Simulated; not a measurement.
# GaN (F-43m): Pt_Ga, q = 0, part 2 of 2

Aim: the structure, spin and electronic states of Pt_Ga in GaN (F-43m) with charge 0. The model is a cell of 54 host atoms with 1 Ga taken out and 1 Pt put in.

Plane-wave PAW DFT, r2SCAN; relaxation and single points of a defect supercell.

So far: The structure; Relaxation, r2SCAN.

### 2. Relaxation, r2SCAN (continued)

Level of this step: plane-wave PAW DFT, r2SCAN; relaxation of all atoms of a defect supercell; PAW set soft_1.

Step by step:

```csv
step,energy less that of the first step (eV),largest force component (eV/Å)
1,0.0000,2.7855
2,-1.6675,1.0655
3,-2.0500,0.1016
4,-2.0525,0.1926
5,-2.0585,0.0559
6,-2.0589,0.0216
7,-2.0591,0.0160
8,-2.0592,0.0056
```

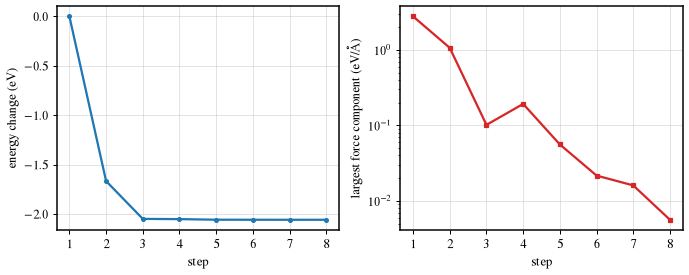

Energy and largest force along the relaxation.

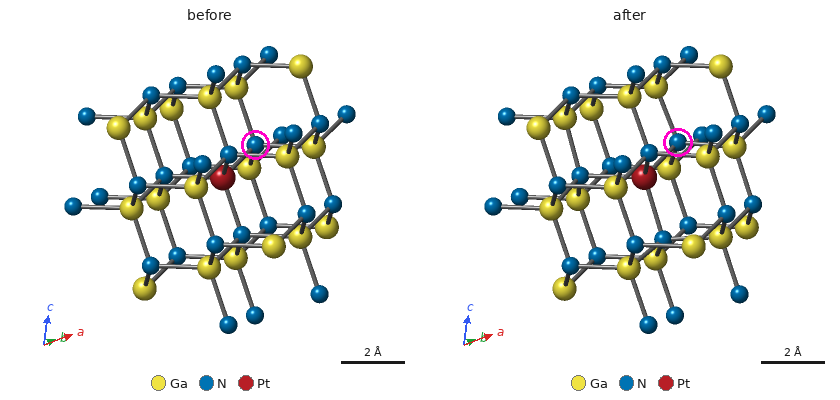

Before and after: the atoms that start within 5 Å of the centre. N36, which moves most, is ringed if it is among them.

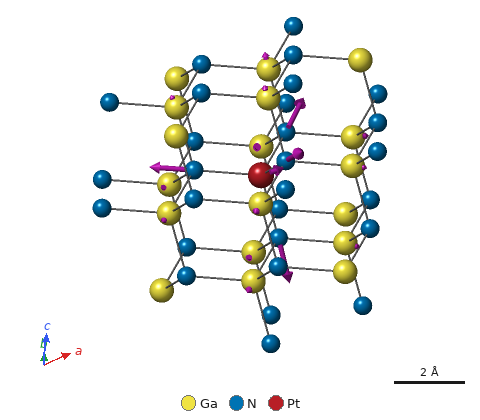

Displacements in the relaxation from the typed sites near the centre, exaggerated, the mean shift taken out; the longest in the cell stands for 0.16 Å.

The atoms that moved most (Å, from the sites as typed, ahead of the random displacement, the mean shift of all atoms taken out):

```csv
atom,dx,dy,dz,length
N36,0.099,0.091,0.091,0.162
N34,-0.086,-0.088,0.080,0.146
N30,-0.085,0.079,-0.087,0.144
N18,0.077,-0.078,-0.079,0.135
Pt35,-0.004,0.039,0.042,0.057
Ga31,0.020,0.017,-0.013,0.029
Ga23,0.020,-0.013,0.017,0.029
Ga33,-0.014,-0.015,-0.012,0.024
```

The largest force component ends at 0.0056 eV/Å, within the tolerance of 0.02 eV/Å. The energy fell by 2.06 eV, counted from the randomly displaced start.

Neighbours of Pt35 at the end:

```csv
atom,distance (Å)
N36,2.066
N34,2.091
N30,2.093
N18,2.132
Ga53,3.145
Ga51,3.165
Ga47,3.166
Ga23,3.180
Ga31,3.183
Ga21,3.198
Ga25,3.202
Ga5,3.225
Ga33,3.227
Ga13,3.227
Ga29,3.228
```

### 3. Levels and charges at this geometry

This run also reports how far each state near the gap is spread, and the spin density at the nuclei.

q0_M1.point/input.yaml reads:

```yaml
crystal:
  checkpoint: "../q0_M1.relax.run"
  host: checkpoint
basis:
  ecutwfc: 500
  xc_grid: 2
hamiltonian:
  xc: r2scan
  pseudopotentials: { kind: paw, paw: { folder: soft_1 } }
kpoints:
  mp_grid: { grid: [2, 2, 2], shift: [0.5, 0.5, 0.5] }
magnetization:
  spin_polarized: true
  initial_magnetization: 1
  spin_locking: { lock_magnetization: hard }
scf:
  occupations: { method: fixed }
  max_iter: 60
output:
  forces: true
  eigenvalues: true
  charged_corrections:
    epsilon: 6.0
    static_epsilon: 10.56
    defect_position: [0.333333, 0.666667, 0.666667]
  eigenstates: { localisation: true }
  populations: true
  efg: {}
  band_densities: [{ bands: [v1, v1] }, { bands: [c1, c1] }]
  write_density: true
  write_potential: true
  volumetric_format: npy
checkpoint:
  read: "../q0_M1.relax.run"
  write: "../q0_M1.point.run"
  compress: false
  write_wavefunctions: false
  write_every: 100000
```

Command:

```bash
> dft run input.yaml --threads 4 --pin off --max-ram 15073MiB --backend cpu --events-out ev --progress --plain --runs-dir out
```

Numbers of over 12 decimals in the logs are rounded to 6 here.

The program printed:

```text
[...]
crystal.checkpoint: the structure is that of <dir>, a `relax` run, at its step 8: its result, under r2scan at a charge of 0 e; 54 atoms read, 0 with a starting moment; crystal.structure_sha256 for this input is
Pt: output.efg is read without spin–orbit coupling, which moves field gradients at and beside such atoms by some per cent and up to a factor of two; PAW files take it under magnetization.noncollinear and magnetization.spin_orbit
[...]
Crystal: 54 atoms, lattice volume = 614.353 Å³
Basis set: ecut = 500 eV, 15593 PW (Γ), exchange–correlation on 144×144×144 points (8 copies of the dense FFT grid, shifted against one another)
Bands: 300, of which v1, the nominal top of the filled ones, is band 246 counted from 1 (245 counted from 0)
Symmetry: 1 space group operations
[...]
k-points: 4 of 8 (time reversal used)
[...]
Stability of the state it starts from, as read at its close in the collinear treatment: not read, because the mixer in use, unlike msr1, does not test its closes by its own steps (another_mixer); its run was given moments
Starting moments: Σ|m| = 1 μB on 54 of 54 sites; this step starts from the density that it was given
[...]
SCF iter   1: F=—  HF=-121504.349123 eV  |F-HF|=—  |Δ(HF+E_count)|=         —  Δρ=1.44e-6 (↑1.44e-6 ↓1.32e-6)  dr2=2.00e-8  dr2_τ=4.20e-10  dr2_m=4.73e-10  M=1.000 μB ∫|m|=2.375 μB  β_m=1.20  ethr=1.29e-11  ⟨swp⟩=3.2  Hψ=5902  notcnv=0
[...]
SCF iter   2: F=-121504.349124 eV  HF=-121504.349124 eV  |F-HF|=2.88e-8  |Δ(HF+E_count)|=   3.43e-8  Δρ=1.05e-6 (↑1.05e-6 ↓9.66e-7)  dr2=1.18e-8  dr2_τ=2.31e-10  dr2_m=3.17e-10  M=1.000 μB ∫|m|=2.375 μB  ethr=4.07e-12  ⟨swp⟩=6.0  Hψ=12251  notcnv=0
SCF 1 converged in 2 iterations: F = -121504.349124 eV  dr2 = 1.18e-8
[...]
this state was not tested for a lower state beside it, because the mixer in use, unlike msr1, does not test its closes by its own steps (another_mixer; see scf.mixing.algorithm and scf.lower_state_search)
SCF converged after 2 iterations
Magnetization: 1.0000 μB (246.0000 up, 245.0000 down)
Absolute magnetization: 2.4173 μB (∫|ρ↑−ρ↓|, with the PAW one-centre terms)
[...]
Per-site moments (μB) at R_I (Å): [(0.000108855, 0.803413), (-0.000413332, 0.803489), (7.438318121573076e-5, 0.803412), [... 51 left out ...]
Free energy (F): -121504.349124 eV
[...]
Internal energy: -121504.349124 eV  (E = F + TS)
E sigma→0 (E₀):  -121504.349124 eV
Fermi energy:    10.795973 (↑ 10.779220, ↓ 10.795973) eV
[...]
--- Forces (eV/Å), atoms counted from 1 ---
  atom   1  Ga     0.00095147     0.00009386    -0.00083000
  atom   2  N      0.00093508    -0.00016670    -0.00005403
  [... 2 atoms left out ...]
  atom   5  Ga     0.00318696    -0.00397288    -0.00010395
  [... 7 atoms left out ...]
  atom  13  Ga     0.00209639    -0.00156109    -0.00397163
  [... 3 atoms left out ...]
  atom  17  Ga     0.00104152    -0.00352203    -0.00150872
  atom  18  N     -0.00253224    -0.00051208     0.00283304
  [... 2 atoms left out ...]
  atom  21  Ga     0.00029461     0.00086748     0.00003700
  [... 3 atoms left out ...]
  atom  25  Ga     0.00140403     0.00079120    -0.00061720
  [... 4 atoms left out ...]
  atom  30  N     -0.00216767     0.00201037    -0.00167082
  [... 3 atoms left out ...]
  atom  34  N      0.00164499    -0.00199521     0.00182478
  atom  35  Pt     0.00048482    -0.00125329    -0.00403247
  atom  36  N      0.00208277     0.00177923     0.00557869
  [... 18 atoms left out ...]
  max |Σ_I F_I| component: 6.95e-3 eV/Å
--- PAW observables at the nuclei: V_zz in 10²¹ V/m², potentials from the cell's mean, atoms counted from 1 ---
  [... 8 lines on atoms farther from the defect left out ...]
  atom   5  Ga V_zz =    -1.351261   η = 0.3207   by run symmetry: allowed
            electrostatic potential = -4135.648517 V   contact ρ = 191345.431179 e/Å³   contact ρ_s (e/Å³): all electrons +0.349293, valence +0.343027
  [... 14 lines on atoms farther from the defect left out ...]
  atom  13  Ga V_zz =    -1.350246   η = 0.3350   by run symmetry: allowed
[...]
atom  17  Ga V_zz =    -1.253520   η = 0.4376   by run symmetry: allowed
[...]
atom  18  N  V_zz =    +2.351340   η = 0.0662   by run symmetry: allowed
[...]
atom  21  Ga V_zz =    -1.318649   η = 0.4770   by run symmetry: allowed
[...]
atom  25  Ga V_zz =    -1.308378   η = 0.4616   by run symmetry: allowed
[...]
atom  30  N  V_zz =    +2.401698   η = 0.0866   by run symmetry: allowed
[...]
atom  34  N  V_zz =    +2.406481   η = 0.0897   by run symmetry: allowed
[...]
atom  35  Pt V_zz =    +3.809931   η = 0.3997   by run symmetry: allowed
[...]
atom  36  N  V_zz =    +2.558729   η = 0.0100   by run symmetry: allowed
[...]
--- Band table (eV; the first three rows and the last of 8) ---
[...]
[... further k-points left out ...]
--- Löwdin populations: 54 sites ---
  site symbol       q [e]    m [muB]
     0     Ga     12.1620     0.0002
     1      N      5.8057    -0.0005
  [... 2 atoms left out ...]
     4     Ga     12.1812     0.0063
  [... 7 atoms left out ...]
    12     Ga     12.1811     0.0063
  [... 3 atoms left out ...]
    16     Ga     12.1796     0.0051
    17      N      5.7761    -0.2735
  [... 2 atoms left out ...]
    20     Ga     12.1818     0.0015
  [... 3 atoms left out ...]
    24     Ga     12.1816     0.0014
  [... 4 atoms left out ...]
    29      N      5.7746     0.2545
  [... 3 atoms left out ...]
    33      N      5.7743     0.2522
    34     Pt     16.9615     0.4581
    35      N      5.7689     0.2087
  [... 18 atoms left out ...]
  spilling = 0.001884 (of n_electrons = 491.000000)
--- Band densities, each state counted as filled ---
  window                                       electrons  max residual (eV)  cut levels
  bands: [v1, v1]                    1.000000 + 1.000000             6.8e-5           0
  bands: [c1, c1]                    1.000000 + 1.000000             7.1e-5           0
```

Elapsed: 2.3 min, on 4 threads of Intel Xeon Platinum 8259CL at 2.50GHz (Skylake/Cascade Lake), shared host; peak memory 4.8 GiB; 8.3 min of CPU time.

From eigenstates.tsv, first k-point; energies on the run's zero. The participation number counts the atoms that a state is spread over, of 54; bands count from 0.

```csv
spin,band,energy (eV),occupation,participation,largest share on,share
down,239,9.056,1.00,35.0,N24,0.04
down,240,9.465,1.00,15.1,Pt35,0.22
down,241,9.468,1.00,22.0,Pt35,0.16
down,242,9.542,1.00,14.5,Pt35,0.22
down,243,9.552,1.00,22.1,Pt35,0.14
down,244,10.796,1.00,4.9,Pt35,0.37
down,245,11.551,0.00,4.4,Pt35,0.44
down,246,11.811,0.00,4.3,Pt35,0.42
down,247,12.585,0.00,52.8,Pt35,0.03
down,248,14.335,0.00,52.5,N36,0.03
down,249,14.422,0.00,49.2,N10,0.03
up,240,9.381,1.00,10.2,Pt35,0.27
up,241,9.392,1.00,10.2,Pt35,0.27
up,242,9.498,1.00,31.3,Pt35,0.05
up,243,9.518,1.00,30.8,N28,0.05
up,244,10.541,1.00,4.9,Pt35,0.39
up,245,10.779,1.00,5.3,Pt35,0.35
up,246,11.588,0.00,4.5,Pt35,0.40
up,247,12.528,0.00,53.0,Pt35,0.02
up,248,14.260,0.00,49.2,Pt35,0.05
up,249,14.396,0.00,49.9,N10,0.03
up,250,14.485,0.00,49.0,Ga11,0.03
```

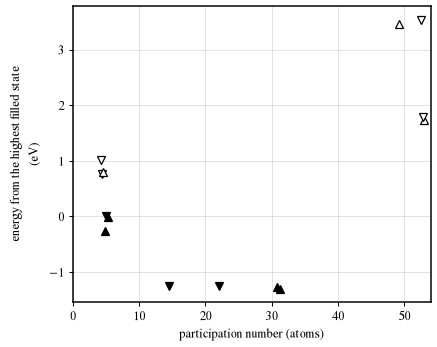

States next to the filling edge at the first k-point: energy against spread. Filled marks are occupied, open marks empty; triangles up and down are the spins.

Under r2SCAN at the first k-point of a 2×2×2 shifted mesh, the highest filled state is spin down, spread over 5 of 54 atoms, and the lowest empty one, 0.75 eV above it, is spin down, spread over 4 of 54 atoms.

Löwdin populations of the atoms near the centre, and their excess over far atoms of the same element, which can also hold differences between inequivalent host sites (the log counts sites from 0):

```csv
atom,distance from the centre (Å),electrons,excess
Pt35,0.06,16.962,-
N18,2.08,5.776,-0.031
N30,2.09,5.775,-0.032
N34,2.10,5.774,-0.032
N36,2.11,5.769,-0.038
Ga5,3.19,12.181,0.019
Ga13,3.19,12.181,0.019
Ga17,3.19,12.180,0.017
```

The largest moments in the atoms' spheres: Pt35 0.35, N18 -0.17, N30 0.16, N34 0.16, N36 0.13, N32 0.03 μB.

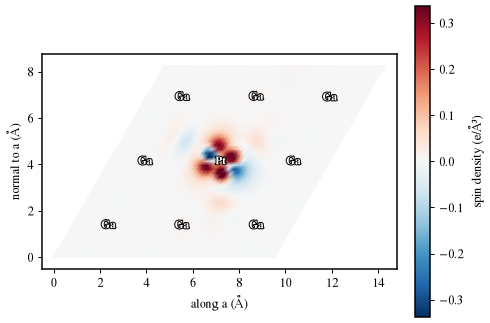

Spin density in the ac plane at fractional y = 0.667, through the centre, with atoms of Ga and Pt within 0.45 Å of it.

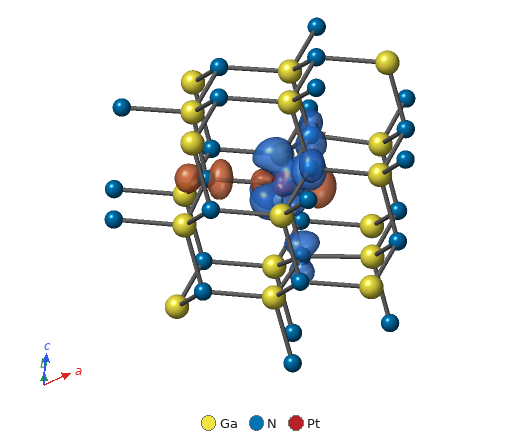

Surfaces of spin density = ±0.081 e/Å³, which hold about 50 % of the integral of its size. The two colours are the two signs. Atoms within 5.5 Å of the centre are drawn.

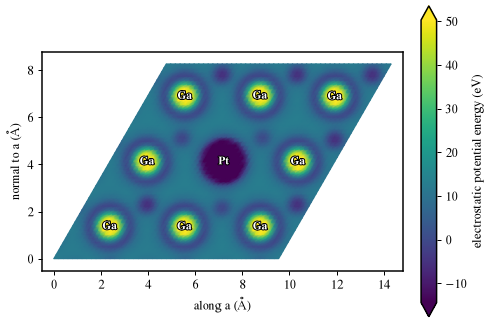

Electrostatic potential energy in the ac plane at fractional y = 0.667, through the centre, with atoms of Ga and Pt within 0.45 Å of it. With pseudopotentials it is smooth inside the atoms' cores, unlike the true potential.

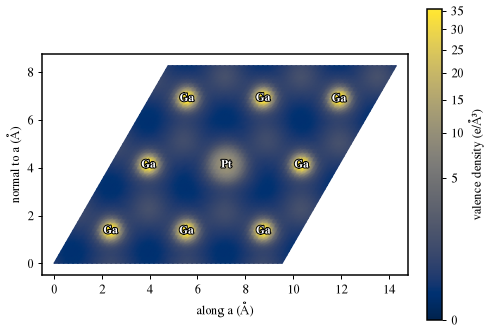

Valence density in the ac plane at fractional y = 0.667, through the centre, with atoms of Ga and Pt within 0.45 Å of it. It is the smooth field of the valence electrons, not physical close to the nuclei. The colour scale is stretched toward low values.

From the caveats of place-levels on the r2SCAN run of this state at a 2×2×2 shifted mesh, each cut to its opening words:

- charge 0 (1 μB): its alignment with the host at atomic sites is doubtful: the mean over the far sites moves by +0.0557 eV from their farther parts to their nearer, more than [...]
- charge 0 (1 μB): flagged: stability check not made

### 4. What came out

| Item | Value |
| --- | --- |
| charge | 0 |
| total moment | 1.00 μB, locked in the input |
| energy gained in the first finished relaxation of this state as set up | 2.06 eV, from the randomly displaced start |
| largest displacement from the ideal sites | 0.16 Å |
| neighbours of Pt35 | N 2.07, N 2.09, N 2.09, N 2.13, Ga 3.14, Ga 3.16, Ga 3.17, Ga 3.18, Ga 3.18, Ga 3.20, Ga 3.20, Ga 3.22 Å |
| move of Pt35 off its site | 0.06 Å |
| highest filled state at the first k-point | spin down, spread over 5 of 54 atoms |
| lowest empty state at the first k-point | 0.75 eV above it, spin down, spread over 4 of 54 atoms |
| largest moment in an atom's sphere | 0.35 μB on Pt35 |

What this shows: At charge 0 the cell relaxes by 2.06 eV from its start (a figure that depends in part on that start) in its first finished relaxation; after the last one (r2SCAN) atoms stand up to 0.16 Å from the ideal sites; at the first k-point the highest filled state is spread over 5 of 54 atoms and the lowest empty one lies 0.75 eV above it. place-levels (r2SCAN) holds charge 0 at 1 μB, and puts (+1/0) at 0.87 eV and (0/−1) at 1.75 eV above the valence top, with a gap of 2.17 eV. The energy fell by 2.059 eV from the randomly displaced start; against the sites as typed, N36 ends farthest off, by 0.16 Å, once the mean shift is taken out. What this leaves open: r2SCAN makes the gap too small and tends to spread out bound carriers; spin–orbit coupling, which can matter with heavy atoms, is left out.

[Logs are printed without paths, hosts, clocks, repeated set-up lines and the standing remarks that a program may print on its own settings, such as how far it seeks lower states.]

[Hosts, paths, dates, database ids (printed as entryN), source tags and the programs' standing remarks are cut or masked in the printed files.]

[A defect's name tells the site on which it was built; relaxed atoms can leave that site.]

[For some hosts the program warned that the k-mesh of the response run may be too coarse for force constants and the static dielectric constant; such warnings are not shown here.]
